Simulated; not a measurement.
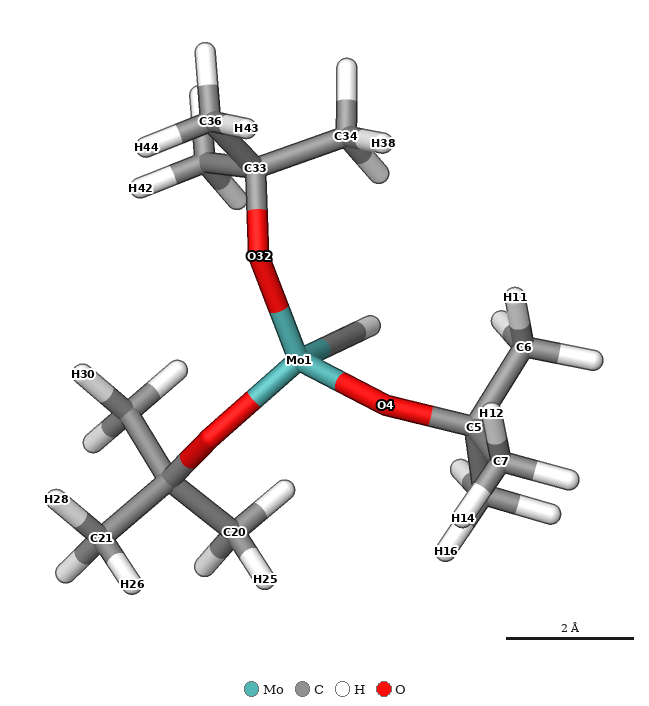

Figure 1. The structure (stick view, seen at a tilt; atoms are numbered from 1 in the order of the input). Sticks mark near contacts. Bond lengths as drawn: C–C 1.53 Å, C–H 1.10 to 1.11 Å, C–Mo 1.75 Å, C–O 1.44 Å and Mo–O 1.88 Å.

Single-point calculation of C$_{13}$H$_{28}$MoO$_{3}$

System: C$_{13}$H$_{28}$MoO$_{3}$ (Mo(CH)(OtBu)3).
Method: RHF-MP2, frozen core/def2-SVP.

The geometry comes from this level: PBE-D4/def2-SVP.

### Output
```
Functional definition: HF
  name "HF"
  cite "Fock, Z. Phys. 61, 126 (1930) doi:10.1007/BF01340294"
  parent pbe
  exchange = exact_x
  correlation = 0
these checks for a lower state are left out or cut short: starts
4081 factors; integrals over basis functions are off by at most 1.5e-3 eV
mean field evaluation 1: about -21769.7573 eV, gradient 3.9e1 eV
mean field evaluation 2: about -21772.6688 eV, gradient 2.5e0 eV
mean field evaluation 4: about -21773.3692 eV, gradient 1.5e0 eV
mean field evaluation 8: about -21773.3739 eV, gradient 2.1e-4 eV
mean field -21773.37385595 eV, -800.1567306831 hartree, gradient 2.9e-6 eV, S^2 0.000000; 0 other end points of the search recorded, 0 dependent functions left out; unrestricted orbitals would lower it
16 core orbitals not correlated: weight in the atoms' cores, before any rotation towards them, 1.000 or more for the frozen orbitals, at most 0.000 for the correlated occupied ones
reference -21773.37385595 eV, -800.1567306831 hartree; 56, 56 occupied and 323, 323 virtual orbitals, 4081 factors
second order -78.98610996 eV of doubles, -0.00000000 eV of singles
Total energy: -21852.35996591 eV, -803.0594166856 hartree
Checks for a lower state left out: starts
```

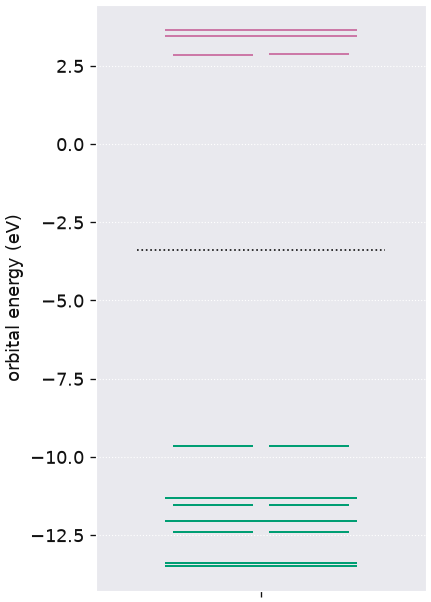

Figure 2. Orbital energies near the frontier; the dotted line parts filled from empty levels, and levels within 0.02 eV of each other stand side by side. Highest filled −9.65 eV, lowest empty 2.85 eV, 12.50 eV apart.

This output came from the following input.

### The input
```yaml
crystal:
  periodic: [false, false, false]
  atoms:
    - {symbol: Mo, position_ang: [0.026620, 0.019037, -0.291963]}
    - {symbol: C, position_ang: [-0.070547, -0.003771, 1.451367]}
    - {symbol: H, position_ang: [-0.132229, -0.018068, 2.552815]}
    - {symbol: O, position_ang: [1.606511, 0.940485, -0.737853]}
    - {symbol: C, position_ang: [2.693824, 1.607210, -0.060186]}
    - {symbol: C, position_ang: [3.408475, 0.594124, 0.842179]}
    - {symbol: C, position_ang: [3.623851, 2.113702, -1.170688]}
    - {symbol: C, position_ang: [2.122119, 2.771071, 0.758554]}
    - {symbol: H, position_ang: [4.268355, 1.062470, 1.362940]}
    - {symbol: H, position_ang: [2.704348, 0.201655, 1.603272]}
    - {symbol: H, position_ang: [3.784552, -0.258635, 0.241528]}
    - {symbol: H, position_ang: [3.993184, 1.264964, -1.779848]}
    - {symbol: H, position_ang: [4.497268, 2.646409, -0.742754]}
    - {symbol: H, position_ang: [3.080517, 2.809679, -1.840200]}
    - {symbol: H, position_ang: [1.410985, 2.386705, 1.517431]}
    - {symbol: H, position_ang: [1.580165, 3.477215, 0.097416]}
    - {symbol: H, position_ang: [2.929096, 3.326737, 1.278237]}
    - {symbol: O, position_ang: [-1.510877, 0.911218, -0.910953]}
    - {symbol: C, position_ang: [-2.710676, 1.500842, -0.364823]}
    - {symbol: C, position_ang: [-2.319375, 2.605377, 0.623730]}
    - {symbol: C, position_ang: [-3.471442, 2.077143, -1.566494]}
    - {symbol: C, position_ang: [-3.522136, 0.398926, 0.328478]}
    - {symbol: H, position_ang: [-3.219646, 3.091740, 1.051271]}
    - {symbol: H, position_ang: [-1.719921, 2.178561, 1.452848]}
    - {symbol: H, position_ang: [-1.710088, 3.379997, 0.115482]}
    - {symbol: H, position_ang: [-2.854832, 2.840442, -2.081517]}
    - {symbol: H, position_ang: [-4.420718, 2.550632, -1.243424]}
    - {symbol: H, position_ang: [-3.707655, 1.274806, -2.293381]}
    - {symbol: H, position_ang: [-2.936481, -0.035382, 1.163881]}
    - {symbol: H, position_ang: [-3.761340, -0.411730, -0.389280]}
    - {symbol: H, position_ang: [-4.473504, 0.799231, 0.734211]}
    - {symbol: O, position_ang: [0.073035, -1.776790, -0.854700]}
    - {symbol: C, position_ang: [0.060148, -3.092290, -0.258443]}
    - {symbol: C, position_ang: [1.292359, -3.234989, 0.643282]}
    - {symbol: C, position_ang: [-1.235566, -3.258404, 0.544601]}
    - {symbol: C, position_ang: [0.114595, -4.078251, -1.432787]}
    - {symbol: H, position_ang: [1.335469, -4.243737, 1.101919]}
    - {symbol: H, position_ang: [2.219682, -3.076981, 0.056418]}
    - {symbol: H, position_ang: [1.258387, -2.478876, 1.453355]}
    - {symbol: H, position_ang: [-1.278354, -2.503534, 1.355313]}
    - {symbol: H, position_ang: [-1.295749, -4.268681, 0.997873]}
    - {symbol: H, position_ang: [-2.117359, -3.115662, -0.112228]}
    - {symbol: H, position_ang: [1.034372, -3.916128, -2.028977]}
    - {symbol: H, position_ang: [-0.759447, -3.932456, -2.098074]}
    - {symbol: H, position_ang: [0.110077, -5.126030, -1.069861]}
basis:
  gaussian: {orbitals: def2-SVP, initial_orbitals: start.molden}
correlation: {method: mp2}
scf: {omitted_lower_state_checks: [starts]}
output: {orbitals: {seedname: orbitals}}
```

Launched with:
```bash
dft run in.yaml --threads 2 --pin off --events-out ev --progress --plain --max-ram 32768MiB --backend cuda --devices 0, --max-vram 18GiB
```

### Key numbers

- outcome: converged
- total energy: −21852.3600 eV
- mean-field energy: −21773.3739 eV
- SCF solution under orbital rotations: stable within restricted orbitals
- HOMO: −9.65 eV
- LUMO: 2.85 eV
- hardware: 2 CPU threads and a GPU, shared host
- wall time: 8 s (CPU time 6.6 s)
- peak memory: 1 GiB

Hardware used: one NVIDIA H100 GPU, with 2 threads of AMD EPYC 7R13. The machine and GPU were shared with other jobs. The program was a development build.
